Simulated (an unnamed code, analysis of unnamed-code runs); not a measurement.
# Charge state −1 of B_Si in SiO2 (P3_121), part 2 of 2

One charge state (−1) of a substitutional impurity in SiO2 (P3_121), run in a cell of 72 host atoms with 1 Si taken out and 1 B put in.

unnamed code; plane-wave PAW DFT, PBE; relaxation and single points of a defect supercell at fixed charge in a uniform background.

So far: Set-up; Relaxing the atoms, PBE.

### 3. Single point

Level of this step: plane-wave PAW DFT, PBE; single point of a charged defect supercell on the structure relaxed with PBE; PAW set soft_1 (unnamed code).

This run also reports how far each state near the gap is spread.

File qm1.point/input.yaml:

```yaml
crystal:
  checkpoint: "../qm1.relax_smeared.run"
  host: checkpoint
total_charge: -1
basis:
  ecutwfc: 420
  xc_grid: 2
hamiltonian:
  xc: pbe
  pseudopotentials: { kind: paw, paw: { folder: soft_1 } }
kpoints:
  mp_grid: { grid: [1, 1, 1] }
scf:
  occupations: { method: fermi_dirac, width: 0.01 }
  max_iter: 80
output:
  forces: true
  eigenvalues: true
  charged_corrections:
    epsilon: [2.49, 2.49, 2.52]
    static_epsilon: [4.64, 4.64, 4.86]
    defect_position: [0.261765, 0.261765, 0.5]
  eigenstates: { localisation: true }
  populations: true
  band_densities: [{ bands: [v1, v1] }, { bands: [c1, c1] }]
  write_density: true
  write_potential: true
  volumetric_format: npy
  elf: true
checkpoint:
  read: "../qm1.relax_smeared.run"
  write: "../qm1.point.run"
  compress: false
  write_wavefunctions: false
  write_every: 100000
```

On the command line:

```
> dft run input.yaml --threads 4 --pin off --max-ram 7536MiB --backend cpu --events-out ev --progress --plain --runs-dir out
```

Numbers of over 12 decimals in the logs are rounded to 6 here.

The program printed:

```text
[...]
crystal.checkpoint: the structure is that of <dir>, a `relax` run, at its step 7: its result, under pbe at a charge of -1 e; 72 atoms read, 0 with a starting moment; crystal.structure_sha256 for this input is
[...]
Crystal: 72 atoms, lattice volume = 962.188 Å³
Basis set: ecut = 420 eV, 18793 PW (Γ), exchange–correlation on 144×144×150 points (8 copies of the dense FFT grid, shifted against one another)
Bands: 264, of which v1, the nominal top of the filled ones, is band 192 counted from 1 (191 counted from 0)
Symmetry: 1 space group operations
[...]
k-points: 1
[...]
Stability of the state it starts from, as read at its close in the unpolarized treatment: not read negative (Ritz values of 1 − χ₀K, real part plus size of imaginary part, from 1.0 to 1.4, by its mixing steps under no symmetry)
[...]
SCF iter   1: F=—  HF=-42091.469413 eV  |F-HF|=—  |Δ(HF+E_count)|=         —  Δρ=1.83e-6  dr2=2.50e-8  ethr=2.06e-11  ⟨swp⟩=4.0  Hψ=629  notcnv=0
[...]
SCF iter   2: F=-42091.469413 eV  HF=-42091.469413 eV  |F-HF|=2.76e-9  |Δ(HF+E_count)|=  4.37e-10  Δρ=6.64e-7  dr2=3.94e-9  ethr=6.52e-12  ⟨swp⟩=9.0  Hψ=1584  notcnv=0
SCF 1 converged in 2 iterations: F = -42091.469413 eV  dr2 = 3.94e-9
[...]
SCF converged after 2 iterations
Free energy (F): -42091.469413 eV
[...]
Internal energy: -42091.469413 eV  (E = F + TS)
E sigma→0 (E₀):  -42091.469413 eV
Fermi energy:    5.141789 eV
[...]
--- Forces (eV/Å), atoms counted from 1 ---
  atom   1  Si     0.00049795     0.00096020     0.00070714
  atom   2  Si     0.00223359     0.00026046     0.00161951
  [... 1 atom left out ...]
  atom   4  O     -0.00051234     0.00017243    -0.00035562
  [... 4 atoms left out ...]
  atom   9  O      0.00027157     0.00034590    -0.00005726
  atom  10  B     -0.00037817    -0.00112227    -0.00045688
  [... 1 atom left out ...]
  atom  12  Si    -0.00089187     0.00259296    -0.00251160
  [... 1 atom left out ...]
  atom  14  O     -0.00040998     0.00070426     0.00063936
  atom  15  O     -0.00012402    -0.00075033    -0.00008675
  atom  16  O      0.00090285    -0.00110305     0.00116540
  [... 13 atoms left out ...]
  atom  30  Si     0.00022188     0.00067191     0.00107439
  [... 7 atoms left out ...]
  atom  38  Si     0.00105811     0.00048418    -0.00176505
  [... 34 atoms left out ...]
  max |Σ_I F_I| component: 9.39e-6 eV/Å
[...]
F Makov-Payne    = n/a  (the rows are of the electrons' constant alone; dft place-levels tells what screens the charge)
[...]
--- Band table (eV) ---
[...]
--- Löwdin populations: 72 sites ---
  site symbol       q [e]
     0     Si      2.2767
     1     Si      2.2995
  [... 1 atom left out ...]
     3      O      6.6272
  [... 4 atoms left out ...]
     8      O      6.6254
     9      B      2.3801
  [... 1 atom left out ...]
    11     Si      2.2995
  [... 1 atom left out ...]
    13      O      6.6254
    14      O      6.7616
    15      O      6.6272
  [... 13 atoms left out ...]
    29     Si      2.2992
  [... 7 atoms left out ...]
    37     Si      2.2992
  [... 34 atoms left out ...]
  spilling = 0.013425 (of n_electrons = 384.000000)
--- Band densities, each state counted as filled ---
  window                                       electrons  max residual (eV)  cut levels
  bands: [v1, v1]                               2.000000             2.2e-9           0
  bands: [c1, c1]                               2.000000             2.3e-5           0
```

The job ended after 5.7 s (4 threads of Arm Neoverse V1, shared host; peak memory 1 GiB).

From eigenstates.tsv, first k-point; energies on the run's zero. The participation number counts the atoms that a state is spread over, of 72; bands count from 0.

```csv
spin,band,energy (eV),occupation,participation,largest share on,share
both,186,1.789,2.00,31.3,O34,0.05
both,187,1.857,2.00,22.5,O33,0.09
both,188,2.054,2.00,10.4,O9,0.17
both,189,2.545,2.00,5.8,O9,0.26
both,190,2.625,2.00,6.4,O14,0.22
both,191,2.743,2.00,5.4,O4,0.28
both,192,7.541,0.00,67.5,O36,0.02
both,193,9.387,0.00,51.5,O63,0.04
both,194,9.417,0.00,59.5,O24,0.03
both,195,9.605,0.00,51.6,O31,0.04
both,196,9.677,0.00,64.5,O60,0.03
```

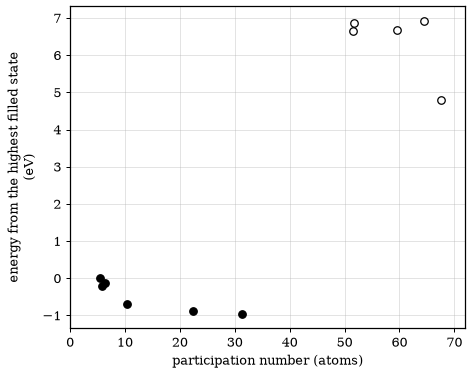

States next to the filling edge at the first k-point: energy against spread. Filled marks are occupied, open marks empty.

Under PBE at the zone centre alone, the highest filled state is spread over 5 of 72 atoms, and the lowest empty one, 4.80 eV above it, is spread over 68 of 72 atoms.

Valence electrons by atom (Löwdin), nearest atoms first, with the excess over far atoms of the same element, which can also hold differences between inequivalent host sites (the log counts sites from 0):

```csv
atom,distance from the centre (Å),electrons,excess
B10,0.03,2.380,-
O14,1.46,6.625,-0.136
O9,1.46,6.625,-0.136
O16,1.50,6.627,-0.135
O4,1.51,6.627,-0.134
Si30,2.94,2.299,0.022
Si38,2.95,2.299,0.022
Si12,2.96,2.299,0.022
```

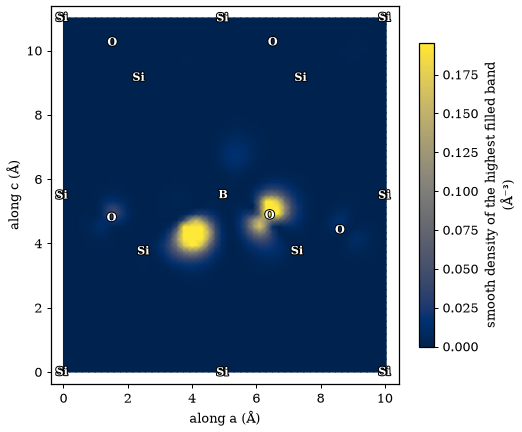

Smooth density of the highest filled band in the ac plane at fractional y = 0.262, through the centre, with atoms of Si and O and B within 0.45 Å of it.

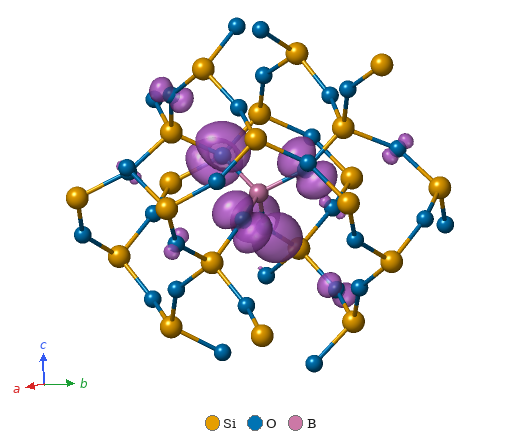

Surface of smooth density of the highest filled band = 0.038 Å⁻³, which holds about 70 % of the integral of its size. Atoms within 5.5 Å of the centre are drawn.

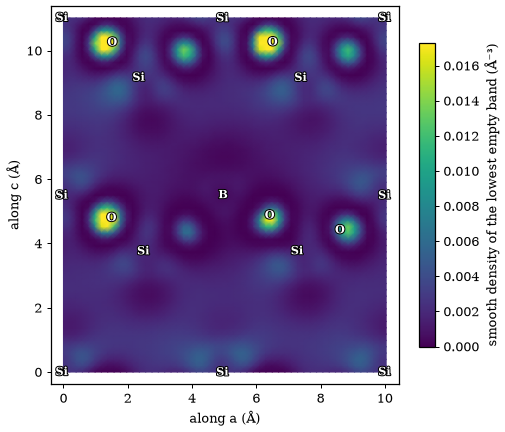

Smooth density of the lowest empty band in the ac plane at fractional y = 0.262, through the centre, with atoms of Si and O and B within 0.45 Å of it.

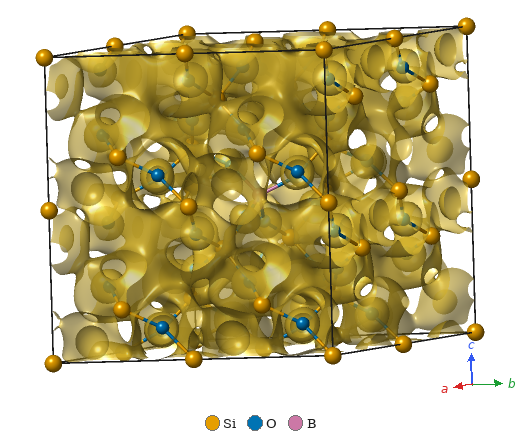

Surface of smooth density of the lowest empty band = 0.002 Å⁻³, which holds about 70 % of the integral of its size. Bonds to atoms that aren't drawn are left out.

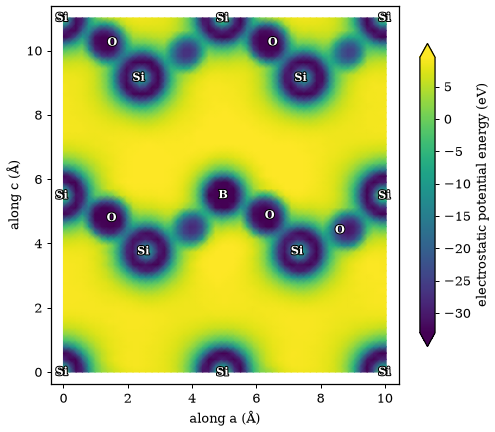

Electrostatic potential energy in the ac plane at fractional y = 0.262, through the centre, with atoms of Si and O and B within 0.45 Å of it. With pseudopotentials it is smooth inside the atoms' cores, unlike the true potential.

From the caveats of place-levels on the PBE run of this state at the zone centre alone, each cut to its opening words:

- charge −1: it parts from the run at its places by a charge that spreads by about 2.1 Å along one vector (1.9 Å or more is wide), by its potential at epsilon [2.49, 2.49, [...]
- charge −1: its only k-point is the zone centre, where a defect's energies can be off by tenths of an eV or more
- charge −1: its displacements don't fall off away from the defect: farther atoms stand 0.07 Å off the host's places

### 4. Summary of results

```json
{
  "charge": "−1",
  "total moment": "none, the run has no spin polarisation",
  "energy gained in the first finished relaxation of this state as set up": "4.26 eV, from the randomly displaced start",
  "largest displacement from the ideal sites": "0.17 Å",
  "neighbours of B10": "O 1.48, O 1.48, O 1.48, O 1.48, Si 2.95, Si 2.95, Si 2.96, Si 2.96 Å",
  "move of B10 off its site": "0.03 Å",
  "highest filled state at the first k-point": "spread over 5 of 72 atoms",
  "lowest empty state at the first k-point": "4.80 eV above it, spread over 68 of 72 atoms"
}
```

At charge −1 the cell relaxes by 4.26 eV from its start (a figure that depends in part on that start) in its first finished relaxation; after the last one (PBE) atoms stand up to 0.17 Å from the ideal sites; at the first k-point the highest filled state is spread over 5 of 72 atoms and the lowest empty one lies 4.80 eV above it. place-levels (PBE) holds charge −1 at 0 μB. The energy fell by 4.257 eV from the randomly displaced start; against the sites as typed, Si38 ends farthest off, by 0.17 Å, once the mean shift is taken out. Against a neutral run at the same places, place-levels reads the difference in charge as wide (2.11 Å where it is widest against the cell, wide from 1.91 Å); the carrier so read can be that of either run. Limits: sampling at the zone centre alone can move energies of charged and open-shell states by tenths of an eV or more in cells of this size; PBE makes the gap too small and tends to spread out bound carriers.

[Logs are printed without paths, hosts, clocks, repeated set-up lines and the standing remarks that a program may print on its own settings, such as how far it seeks lower states.]

[Hosts, paths, dates, database ids (printed as entryN), source tags and the programs' standing remarks are cut or masked in the printed files.]

[A defect's name tells the site on which it was built; relaxed atoms can leave that site.]

[For some hosts the program warned that the k-mesh of the response run may be too coarse for force constants and the static dielectric constant; such warnings are not shown here.]
